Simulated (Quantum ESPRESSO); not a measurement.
# Bands by layer and vacuum level of the (100) face of LiPb (slab Li4Pb3), part 4 of 9

Aim: the bands that angle-resolved photoemission would see on the (100) face of LiPb (slab Li4Pb3), and the vacuum level.

Quantum ESPRESSO 7.5; DFT, PBEsol, plane waves, ultrasoft GBRV pseudopotentials, scalar-relativistic (the session's first sound run).

So far, work function, upper face (eV): step 5 (planar potential and vacuum level) 2.84.

## Step 6: Projected DOS and spectra

projwfc.x splits the states by atom and shell, which the spectra need, since each shell has its own cross section.

projwfc.in reads:

```
&projwfc
  prefix = 'pes'
  outdir = './tmp'
  filpdos = 'pes'
  ngauss = 0
  degauss = 0.01102
  DeltaE = 0.05
  Emin = -27.54
  Emax = 14.46
/
```

Command:

```bash
> OMP_NUM_THREADS=1 mpirun -n 4 projwfc.x -in projwfc.in > projwfc.out
```

Output:

```text
[banner, memory and clock lines left out]
Program PROJWFC v.7.5 starts

          URL

     ./tmp/pes.save/

     IMPORTANT: XC functional enforced from input :
     Exchange-correlation= PBESOL
                           (   1   4  10   8   0   0   0)
     Any further DFT definition will be discarded
     Please, verify this is what you really want

     Check: negative core charge=   -0.000007

     negative rho (up, down):  4.908E-02 0.000E+00

     Gaussian broadening (read from input): ngauss,degauss=   0    0.011020

     Calling projwave ....
     one sub-group per band group will be used

     linear algebra parallelized on   4 procs

  Problem Sizes
  natomwfc =           47
  nx       =           24
  nbnd     =           37
  nkstot   =           21
  npwx     =         2195
  nkb      =           90

     Atomic states used for projection
     (read from pseudopotential files):

     state #   1: atom   1 (Li ), wfc  1 (l=0 m= 1)
     state #   2: atom   1 (Li ), wfc  2 (l=0 m= 1)
     state #   3: atom   1 (Li ), wfc  3 (l=1 m= 1)
     state #   4: atom   1 (Li ), wfc  3 (l=1 m= 2)
     state #   5: atom   1 (Li ), wfc  3 (l=1 m= 3)
     state #   6: atom   2 (Pb ), wfc  1 (l=2 m= 1)
     state #   7: atom   2 (Pb ), wfc  1 (l=2 m= 2)
     state #   8: atom   2 (Pb ), wfc  1 (l=2 m= 3)
     state #   9: atom   2 (Pb ), wfc  1 (l=2 m= 4)
     state #  10: atom   2 (Pb ), wfc  1 (l=2 m= 5)
     state #  11: atom   2 (Pb ), wfc  2 (l=0 m= 1)
     state #  12: atom   2 (Pb ), wfc  3 (l=1 m= 1)
     state #  13: atom   2 (Pb ), wfc  3 (l=1 m= 2)
     state #  14: atom   2 (Pb ), wfc  3 (l=1 m= 3)
     state #  15: atom   3 (Li ), wfc  1 (l=0 m= 1)
     state #  16: atom   3 (Li ), wfc  2 (l=0 m= 1)
     state #  17: atom   3 (Li ), wfc  3 (l=1 m= 1)
     state #  18: atom   3 (Li ), wfc  3 (l=1 m= 2)
     state #  19: atom   3 (Li ), wfc  3 (l=1 m= 3)
     state #  20: atom   4 (Pb ), wfc  1 (l=2 m= 1)
     state #  21: atom   4 (Pb ), wfc  1 (l=2 m= 2)
     state #  22: atom   4 (Pb ), wfc  1 (l=2 m= 3)
     state #  23: atom   4 (Pb ), wfc  1 (l=2 m= 4)
     state #  24: atom   4 (Pb ), wfc  1 (l=2 m= 5)
     state #  25: atom   4 (Pb ), wfc  2 (l=0 m= 1)
     state #  26: atom   4 (Pb ), wfc  3 (l=1 m= 1)
[...]
state #  29: atom   5 (Li ), wfc  1 (l=0 m= 1)
     state #  30: atom   5 (Li ), wfc  2 (l=0 m= 1)
     state #  31: atom   5 (Li ), wfc  3 (l=1 m= 1)
     state #  32: atom   5 (Li ), wfc  3 (l=1 m= 2)
     state #  33: atom   5 (Li ), wfc  3 (l=1 m= 3)
[...]
state #  35: atom   6 (Pb ), wfc  1 (l=2 m= 2)
     state #  36: atom   6 (Pb ), wfc  1 (l=2 m= 3)
     state #  37: atom   6 (Pb ), wfc  1 (l=2 m= 4)
     state #  38: atom   6 (Pb ), wfc  1 (l=2 m= 5)
     state #  39: atom   6 (Pb ), wfc  2 (l=0 m= 1)
     state #  40: atom   6 (Pb ), wfc  3 (l=1 m= 1)
     state #  41: atom   6 (Pb ), wfc  3 (l=1 m= 2)
     state #  42: atom   6 (Pb ), wfc  3 (l=1 m= 3)
     state #  43: atom   7 (Li ), wfc  1 (l=0 m= 1)
     state #  44: atom   7 (Li ), wfc  2 (l=0 m= 1)
     state #  45: atom   7 (Li ), wfc  3 (l=1 m= 1)
     state #  46: atom   7 (Li ), wfc  3 (l=1 m= 2)
     state #  47: atom   7 (Li ), wfc  3 (l=1 m= 3)

 k =   0.0000000000  0.0000000000  0.0000000000
==== e(   1) =   -44.10662 eV ====
     psi = 0.492*[#   1]+0.492*[#  43]+0.004*[#  12]+0.004*[#  40]+0.002*[#  17]
          +0.002*[#  31]+0.001*[#  16]+0.001*[#  30]
    |psi|^2 = 1.000
==== e(   2) =   -44.10662 eV ====
     psi = 0.491*[#   1]+0.491*[#  43]+0.004*[#  12]+0.004*[#  40]+0.003*[#  17]
          +0.003*[#  31]
    |psi|^2 = 1.000
==== e(   3) =   -43.47849 eV ====
     psi = 0.491*[#  15]+0.491*[#  29]+0.003*[#  12]+0.003*[#  40]+0.002*[#   3]
          +0.002*[#  45]+0.002*[#  17]+0.002*[#  31]+0.001*[#   2]+0.001*[#  44]

    |psi|^2 = 1.000
==== e(   4) =   -43.47786 eV ====
     psi = 0.487*[#  15]+0.487*[#  29]+0.012*[#  26]+0.003*[#  12]+0.003*[#  40]
          +0.001*[#   3]+0.001*[#  45]+0.001*[#  17]+0.001*[#  31]
    |psi|^2 = 1.000
==== e(   5) =   -14.35669 eV ====
     psi = 0.992*[#  23]+0.004*[#   9]+0.004*[#  37]
    |psi|^2 = 1.000
==== e(   6) =   -14.31020 eV ====
     psi = 0.769*[#  20]+0.114*[#   6]+0.114*[#  34]
    |psi|^2 = 1.000
==== e(   7) =   -14.28781 eV ====
     psi = 0.500*[#   9]+0.500*[#  37]
    |psi|^2 = 1.000
==== e(   8) =   -14.28729 eV ====
     psi = 0.496*[#   9]+0.496*[#  37]+0.007*[#  23]
    |psi|^2 = 1.000
==== e(   9) =   -14.17558 eV ====
     psi = 0.461*[#  21]+0.461*[#  22]+0.019*[#   7]+0.019*[#   8]+0.019*[#  35]
          +0.019*[#  36]
    |psi|^2 = 1.000
==== e(  10) =   -14.17558 eV ====
     psi = 0.461*[#  21]+0.461*[#  22]+0.019*[#   7]+0.019*[#   8]+0.019*[#  35]
          +0.019*[#  36]
    |psi|^2 = 1.000
==== e(  11) =   -14.15096 eV ====
     psi = 0.496*[#   6]+0.496*[#  34]+0.002*[#   3]+0.002*[#  45]+0.001*[#  26]

    |psi|^2 = 1.000
==== e(  12) =   -14.11638 eV ====
     psi = 0.998*[#  24]+0.001*[#  10]+0.001*[#  38]
    |psi|^2 = 1.000
==== e(  13) =   -14.10472 eV ====
     psi = 0.382*[#   6]+0.382*[#  34]+0.224*[#  20]+0.004*[#  17]+0.004*[#  31]
          +0.002*[#   3]+0.002*[#  45]
    |psi|^2 = 1.000
==== e(  14) =   -14.06571 eV ====
     psi = 0.249*[#   7]+0.249*[#   8]+0.249*[#  35]+0.249*[#  36]
    |psi|^2 = 1.000
==== e(  15) =   -14.06571 eV ====
     psi = 0.249*[#   7]+0.249*[#   8]+0.249*[#  35]+0.249*[#  36]
    |psi|^2 = 1.000
==== e(  16) =   -14.05657 eV ====
     psi = 0.231*[#   7]+0.231*[#   8]+0.231*[#  35]+0.231*[#  36]+0.038*[#  21]
          +0.038*[#  22]
    |psi|^2 = 1.000
[...]
psi = 0.231*[#   7]+0.231*[#   8]+0.231*[#  35]+0.231*[#  36]+0.038*[#  21]
          +0.038*[#  22]
[...]
psi = 0.500*[#  10]+0.500*[#  38]
[...]
psi = 0.499*[#  10]+0.499*[#  38]+0.002*[#  24]
[...]
psi = 0.256*[#  25]+0.160*[#  16]+0.160*[#  30]+0.117*[#  11]+0.117*[#  39]
          +0.045*[#   2]+0.045*[#  44]+0.032*[#   3]+0.032*[#  45]+0.009*[#  17]
          +0.009*[#  31]+0.006*[#  12]+0.006*[#  40]+0.003*[#  15]+0.003*[#  29]

[...]
psi = 0.234*[#  11]+0.234*[#  39]+0.078*[#   2]+0.078*[#  44]+0.070*[#  17]
          +0.070*[#  31]+0.050*[#  16]+0.050*[#  30]+0.050*[#   3]+0.050*[#  45]
          +0.026*[#  26]+0.002*[#  15]+0.002*[#  29]+0.002*[#   1]+0.002*[#  43]
          +0.001*[#   6]+0.001*[#  34]
[...]
psi = 0.232*[#  25]+0.181*[#  17]+0.181*[#  31]+0.126*[#  11]+0.126*[#  39]
          +0.040*[#   2]+0.040*[#  44]+0.020*[#   3]+0.020*[#  45]+0.008*[#  12]
[...]
k =   0.0000000000  0.3000000000  0.0000000000
[...]
psi = 0.490*[#  15]+0.490*[#  29]+0.004*[#  26]
[...]
+0.002*[#   6]+0.002*[#  34]
[...]
psi = 0.994*[#  24]+0.002*[#  10]+0.002*[#  38]
[...]
psi = 0.249*[#   7]+0.249*[#   8]+0.249*[#  35]+0.249*[#  36]
[...]
+0.049*[#  22]+0.001*[#   2]+0.001*[#  44]
[...]
psi = 0.499*[#  10]+0.499*[#  38]
[...]
psi = 0.497*[#  10]+0.497*[#  38]+0.004*[#  24]
[...]
psi = 0.378*[#   6]+0.378*[#  34]+0.119*[#   9]+0.119*[#  37]
[...]
psi = 0.250*[#   7]+0.250*[#   8]+0.250*[#  35]+0.250*[#  36]
[...]
+0.001*[#   1]+0.001*[#  43]
[...]
+0.002*[#  31]+0.001*[#   1]+0.001*[#  43]
[...]
k =   0.0000000000  0.4000000000  0.0000000000
[...]
psi = 0.324*[#   9]+0.324*[#  37]+0.173*[#   6]+0.173*[#  34]
[...]
psi = 0.993*[#  24]+0.003*[#  10]+0.003*[#  38]
[...]
psi = 0.498*[#  10]+0.498*[#  38]
[...]
psi = 0.496*[#  10]+0.496*[#  38]+0.005*[#  24]
[...]
psi = 0.250*[#   7]+0.250*[#   8]+0.250*[#  35]+0.250*[#  36]
[...]
psi = 0.326*[#   6]+0.326*[#  34]+0.172*[#   9]+0.172*[#  37]
[...]
k =   0.0000000000 -0.5000000000  0.0000000000
[...]
psi = 0.309*[#   9]+0.309*[#  37]+0.189*[#   6]+0.189*[#  34]
[...]
psi = 0.992*[#  24]+0.003*[#  10]+0.003*[#  38]
[...]
psi = 0.498*[#  10]+0.498*[#  38]
[...]
psi = 0.496*[#  10]+0.496*[#  38]+0.006*[#  24]
[...]
psi = 0.250*[#   7]+0.250*[#   8]+0.250*[#  35]+0.250*[#  36]
[...]
k =   0.1000000000  0.1000000000  0.0000000000
[...]
psi = 0.992*[#  23]+0.003*[#   9]+0.003*[#  37]
[...]
psi = 0.767*[#  20]+0.115*[#   6]+0.115*[#  34]
[...]
psi = 0.499*[#   9]+0.499*[#  37]
[...]
psi = 0.496*[#   9]+0.496*[#  37]+0.007*[#  23]
[...]
psi = 0.996*[#  24]+0.001*[#  10]+0.001*[#  38]
[...]
psi = 0.497*[#  10]+0.497*[#  38]
[...]
k =   0.1000000000  0.2000000000  0.0000000000
[...]
psi = 0.995*[#  24]+0.002*[#  10]+0.002*[#  38]
[...]
k =   0.1000000000  0.3000000000  0.0000000000
[...]
psi = 0.249*[#   7]+0.249*[#   8]+0.249*[#  35]+0.249*[#  36]
[...]
psi = 0.497*[#  10]+0.497*[#  38]
[...]
psi = 0.496*[#  10]+0.496*[#  38]+0.004*[#  24]
[...]
psi = 0.249*[#   7]+0.249*[#   8]+0.249*[#  35]+0.249*[#  36]
[...]
k =   0.1000000000  0.4000000000  0.0000000000
[...]
psi = 0.992*[#  24]+0.003*[#  10]+0.003*[#  38]
[...]
psi = 0.497*[#  10]+0.497*[#  38]
[...]
psi = 0.495*[#  10]+0.495*[#  38]+0.005*[#  24]
[...]
psi = 0.249*[#   7]+0.249*[#   8]+0.249*[#  35]+0.249*[#  36]
[...]
psi = 0.317*[#   6]+0.317*[#  34]+0.180*[#   9]+0.180*[#  37]
[...]
[... cut ...]
[...]
psi = 0.249*[#   7]+0.249*[#   8]+0.249*[#  35]+0.249*[#  36]
[...]
psi = 0.249*[#   7]+0.249*[#   8]+0.249*[#  35]+0.249*[#  36]
[...]
+0.004*[#  17]+0.004*[#  31]+0.003*[#  15]+0.003*[#  29]
[...]
+0.033*[#  32]+0.033*[#  33]+0.002*[#   9]+0.002*[#  37]
[...]
+0.006*[#   5]+0.006*[#  46]+0.006*[#  47]
[...]
k =   0.2000000000  0.3000000000  0.0000000000
[...]
+0.001*[#   2]+0.001*[#  44]
[...]
+0.001*[#   2]+0.001*[#  44]
[...]
+0.002*[#  19]+0.002*[#  32]+0.002*[#  33]
[...]
+0.001*[#  18]+0.001*[#  19]+0.001*[#  32]+0.001*[#  33]
[...]
+0.004*[#  37]+0.003*[#  24]
[...]
+0.024*[#  36]+0.001*[#  16]+0.001*[#  30]
[...]
psi = 0.986*[#  24]+0.004*[#  23]+0.002*[#  10]+0.002*[#  38]
[...]
+0.002*[#   9]+0.002*[#  37]+0.001*[#  27]+0.001*[#  28]
[...]
+0.010*[#  34]
[...]
psi = 0.493*[#  10]+0.493*[#  38]+0.004*[#  24]+0.002*[#  20]
[...]
+0.086*[#  36]+0.035*[#  20]+0.011*[#   6]+0.011*[#  34]
[...]
+0.043*[#  22]+0.001*[#   6]+0.001*[#  34]
[...]
+0.001*[#  38]
[...]
+0.010*[#  23]
[...]
+0.002*[#  15]+0.002*[#  17]+0.002*[#  29]+0.002*[#  31]
[...]
+0.001*[#  29]+0.001*[#  43]
[...]
+0.001*[#  31]
[...]
+0.001*[#  17]+0.001*[#  31]+0.001*[#  23]
[...]
+0.013*[#  32]+0.013*[#  33]
[...]
+0.001*[#  20]
[...]
+0.001*[#   3]+0.001*[#  45]+0.001*[#   1]+0.001*[#  43]
[...]
+0.007*[#  47]+0.004*[#   3]+0.004*[#  45]
[...]
+0.010*[#  45]+0.008*[#  12]+0.008*[#  40]
[...]
+0.009*[#  33]
[...]
|psi|^2 = 0.985
==== e(  32) =     4.79011 eV ====
     psi = 0.262*[#   3]+0.262*[#  45]+0.069*[#  12]+0.069*[#  40]+0.053*[#   2]
[...]
+0.003*[#  31]+0.003*[#  16]+0.003*[#  30]
    |psi|^2 = 0.943
==== e(  33) =     5.66890 eV ====
     psi = 0.155*[#   3]+0.155*[#  45]+0.103*[#  12]+0.103*[#  40]+0.100*[#  26]
[...]
+0.005*[#  39]
    |psi|^2 = 0.888
==== e(  34) =     6.30063 eV ====
     psi = 0.089*[#  18]+0.089*[#  19]+0.089*[#  32]+0.089*[#  33]+0.070*[#   4]
[...]
+0.010*[#  12]+0.010*[#  40]+0.002*[#  17]+0.002*[#  31]
    |psi|^2 = 0.903
==== e(  35) =     6.56662 eV ====
     psi = 0.008*[#   2]+0.008*[#  44]+0.004*[#   4]+0.004*[#   5]+0.004*[#  46]
[...]
+0.001*[#  27]+0.001*[#  28]
    |psi|^2 = 0.068
==== e(  36) =     7.26252 eV ====
     psi = 0.114*[#   4]+0.114*[#   5]+0.114*[#  46]+0.114*[#  47]+0.066*[#   2]
[...]
+0.026*[#  32]+0.026*[#  33]+0.019*[#  13]+0.019*[#  14]+0.019*[#  41]
          +0.019*[#  42]+0.018*[#  16]+0.018*[#  30]+0.010*[#  17]+0.010*[#  31]
          +0.007*[#  11]+0.007*[#  39]+0.001*[#  25]+0.001*[#   1]+0.001*[#   3]
          +0.001*[#  43]+0.001*[#  45]
    |psi|^2 = 0.913
==== e(  37) =     7.64521 eV ====
     psi = 0.029*[#  12]+0.029*[#  40]+0.028*[#  26]+0.014*[#   2]+0.014*[#  44]
          +0.011*[#   3]+0.011*[#  45]+0.011*[#  18]+0.011*[#  19]+0.011*[#  32]
          +0.011*[#  33]+0.001*[#  13]+0.001*[#  14]+0.001*[#  41]+0.001*[#  42]
          +0.001*[#  17]+0.001*[#  31]+0.001*[#   4]+0.001*[#   5]+0.001*[#  46]
          +0.001*[#  47]
    |psi|^2 = 0.190

 k =   0.2000000000  0.4000000000  0.0000000000
==== e(   1) =   -44.10521 eV ====
     psi = 0.492*[#   1]+0.492*[#  43]+0.001*[#   2]+0.001*[#  13]+0.001*[#  14]
          +0.001*[#  41]+0.001*[#  42]+0.001*[#  44]+0.001*[#   4]+0.001*[#   5]
          +0.001*[#  46]+0.001*[#  47]
    |psi|^2 = 1.000
==== e(   2) =   -44.10521 eV ====
     psi = 0.492*[#   1]+0.492*[#  43]+0.001*[#   2]+0.001*[#  13]+0.001*[#  14]
          +0.001*[#  41]+0.001*[#  42]+0.001*[#  44]+0.001*[#   4]+0.001*[#   5]
```

Wall time 1.9 s (4 MPI ranks of Intel Xeon Platinum 8488C (Sapphire Rapids), shared host); 6.7 s of CPU time.

Numbers from this step:

```yaml
zero_of_energy: Fermi level
share_of_occupied_states_in_no_projected_shell: 0.0012 of the occupied states in the window
dos_at_the_fermi_level: 2.564 states/eV/cell
```

The DOS has structure finer than the step of the table below, so its rows give means over 2.5 eV, whole bins alone (the curve runs from -18.7 to 3.38 eV). Peaks (eV: height): total -16.62: 84.1; Pb 6p -2.62: 1.98, -2.12: 2.47, -0.82: 2.08, 2.88: 1.96; Pb 6s -8.22: 1.59, -7.52: 1.52, -0.82: 0.369, 0.78: 0.369; Li 2p -9.02: 0.986, -2.22: 0.963, -0.32: 0.889, 2.78: 2.94; Li 2s -3.02: 0.336, -1.72: 0.297, 0.08: 0.279, 2.58: 1.10.

The DOS by E, zero at the Fermi level; means over each step; values in states/eV/cell:

```
E (eV)   total   Pb 6p   Pb 6s    Li 2p    Li 2s    Pb 5d
 -15.0   0.138  1.1e-4  1.6e-5   2.0e-4   2.1e-5    0.138
 -12.5       0       0       0        0        0        0
 -10.0   0.932  0.0428   0.466    0.296    0.124  0.00272
  -7.5    1.44  0.0820   0.997    0.335   0.0235  0.00428
  -5.0  0.0559  0.0245  0.0228  0.00261  0.00590        0
  -2.5    2.56    1.68  0.0809    0.567    0.221  0.00620
   0.0    2.58    1.42   0.265    0.671    0.186  0.00710
```

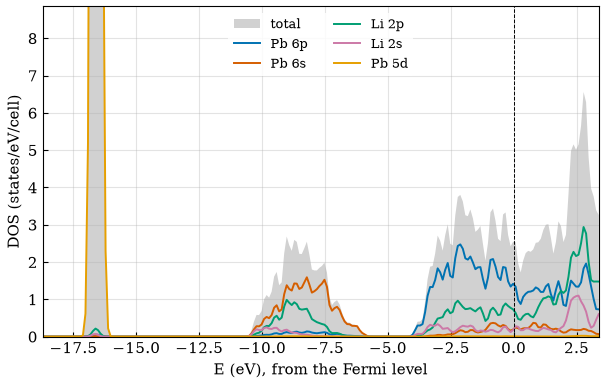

DOS, plotted against E. The peaks of deep states run off the scale.

Simulated valence spectra by photon energy, shown to 13 eV, since a deeper line would dwarf them at some energies; the 100 % can be that line's tail at the edge; this run's widths, added to any smearing of the DOS itself: Gaussian 0.2 eV, Lorentzian 0.05 eV. Table of intensity by binding energy, zero at the Fermi level; values in % of the maximum within 13 eV:

```csv
binding energy (eV),21.2 eV,60 eV,1486.7 eV,5414.7 eV
0,31.8,35.1,31.0,30.4
2,96.8,98.1,85.9,84.9
4,5.28,6.50,4.76,4.48
6,1.26,3.10,8.03,7.83
8,16.9,22.1,86.0,86.3
10,8.75,18.7,27.4,26.7
12,-,12.2,4.52,2.36
```

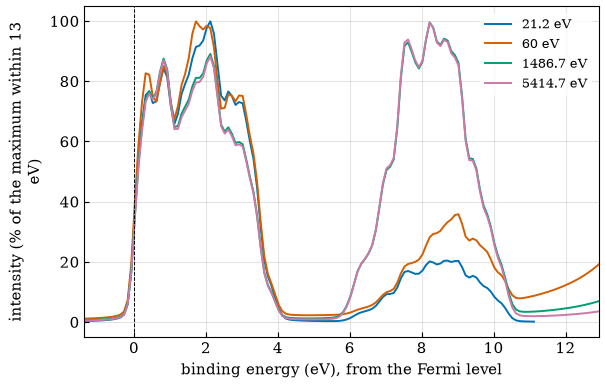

Intensity, plotted against binding energy.

Maxima picked by a test of local sharpness, so broad peaks and shoulders can be missing; peaks within 0.45 eV of a curve's cut are left out. Valence peaks, by row:

| photon energy (eV) | binding energy (eV) | height (% of the maximum within 13 eV) | main shell | its share (%) |
| --- | --- | --- | --- | --- |
| 21.2 | 9.447 | 15.43 | Pb 6s | 41.57 |
| 21.2 | 8.997 | 20.53 | Pb 6s | 50.63 |
| 21.2 | 8.697 | 20.53 | Pb 6s | 54.74 |
| 21.2 | 8.247 | 20.22 | Pb 6s | 60.46 |
| 21.2 | 7.597 | 17.03 | Pb 6s | 67.43 |
| 21.2 | 2.947 | 73.57 | Pb 6p | 89.55 |
| 21.2 | 2.647 | 76.97 | Pb 6p | 91.16 |
| 21.2 | 2.097 | 100 | Pb 6p | 90.93 |
| 21.2 | 0.8472 | 84.75 | Pb 6p | 89.8 |
| 21.2 | 0.3972 | 77.46 | Pb 6p | 87.56 |
| 60 | 16.6 | 70506 | Pb 5d | 99.99 |
| 60 | 9.447 | 27.81 | Li 2s | 44.66 |
| 60 | 8.997 | 36.15 | Pb 5d | 41.14 |
| 60 | 2.997 | 76.01 | Pb 6p | 66.08 |
| 60 | 2.647 | 76.34 | Pb 6p | 69.81 |
| 60 | 2.047 | 98.72 | Pb 6p | 68.22 |
| 60 | 1.747 | 100 | Pb 6p | 65.74 |
| 60 | 0.8472 | 85.67 | Pb 6p | 68.45 |
| 60 | 0.3472 | 84.01 | Pb 6p | 62.4 |
| 1487 | 16.6 | 25042 | Pb 5d | 99.99 |
| 1487 | 8.647 | 94.57 | Pb 6s | 90.13 |
| 1487 | 8.247 | 100 | Pb 6s | 91.34 |
| 1487 | 7.597 | 93.41 | Pb 6s | 93.03 |
| 1487 | 2.947 | 60.09 | Pb 6p | 90.61 |
| 1487 | 2.647 | 64.77 | Pb 6p | 89.78 |
| 1487 | 2.097 | 89.21 | Pb 6p | 84.68 |
| 1487 | 0.8472 | 87.82 | Pb 6p | 71.52 |
| 1487 | 0.3972 | 77.1 | Pb 6p | 72.31 |
| 5415 | 16.6 | 12517 | Pb 5d | 99.98 |
| 5415 | 8.647 | 94.15 | Pb 6s | 92.94 |
| 5415 | 8.247 | 100 | Pb 6s | 93.61 |
| 5415 | 7.597 | 94.42 | Pb 6s | 94.63 |
| 5415 | 2.947 | 59.31 | Pb 6p | 93.01 |
| 5415 | 2.647 | 63.98 | Pb 6p | 92.16 |
| 5415 | 2.097 | 88.34 | Pb 6p | 86.76 |
| 5415 | 0.8472 | 87.25 | Pb 6p | 72.91 |
| 5415 | 0.3972 | 76.19 | Pb 6p | 74.02 |

Window up to 3.4 eV. Shell moments, by row:

```csv
element,shell,occupied states an atom,centre of occupied part (eV),rms width of occupied part (eV),centre up to the window's top (eV),rms width up to the window's top (eV)
Li,2s,0.2925,-4.622,3.943,-0.9036,4.357
Li,2p,0.9831,-4.708,3.894,-1.046,4.387
Pb,5d,9.972,-16.58,0.5011,-16.56,0.7984
Pb,6s,1.418,-7.367,2.538,-6.104,3.905
Pb,6p,2.227,-2.139,1.882,-0.6105,2.483
```

The spectra weight each projected shell by its atomic cross section (Dirac–Hartree–Slater) and angular factor, for linear light with the analyser at 0° from the polarisation. Broadening, on top of any smearing of the DOS itself: a Gaussian of 0.2 eV and a Lorentzian of 0.05 eV plus 0 times the binding energy (full widths), Fermi edge at 300 K. Each atom is damped by exp[−depth/(λ cos θ)], θ = 60° from the normal, λ from the universal curve. Curves are cut 10 eV under the photon energy, above any shell that the free atom's threshold puts out of reach, or at the lower edge of the window: 11.2 eV at 21.2 eV, 18.7 eV at 60 eV, 18.7 eV at 1486.7 eV and 18.7 eV at 5414.7 eV. Dipole terms alone, which is rough above 3 keV; no background, satellites or final-state effects.

Share of each shell in the spectrum's area (%), by photon energy:

```csv
shell,21.2 eV,60 eV,1486.7 eV,5414.7 eV
Li 2s,7.5,0.2,0.0,0.0
Li 2p,3.3,0.0,0.0,0.0
Pb 5d,0.0,99.0,95.9,92.0
Pb 6s,10.6,0.1,2.2,4.4
Pb 6p,78.6,0.6,1.8,3.5
```

Cross sections used, in Mb an electron:

```
shell  21.2 eV   60 eV  1486.7 eV  5414.7 eV
Li 2s     0.47   0.060     1.1e-5     1.7e-7
Li 2p    0.075  0.0036     3.3e-8    1.5e-10
Pb 5d        -     2.6     0.0037     2.0e-4
Pb 6s     0.31   0.020     4.9e-4     5.5e-5
Pb 6p     0.99   0.053     2.8e-4     3.0e-5
```

At the Fermi level the DOS is 2.56 states/eV a cell, and on the broadened curves Pb 6p holds 55 % of the total there.

[end of part 4 of 9]

[Logs are printed without paths, hosts, clocks, repeated set-up lines and the standing remarks that a program may print on its own settings, such as how far it seeks lower states.]

[Hosts, paths, dates, database ids (printed as entryN), source tags and the programs' standing remarks are cut or masked in the printed files.]

[Maps of the electrostatic potential energy from the unnamed code leave out the sawtooth potential of an applied field or a dipole correction, so their vacuum need not be flat; work functions include it.]
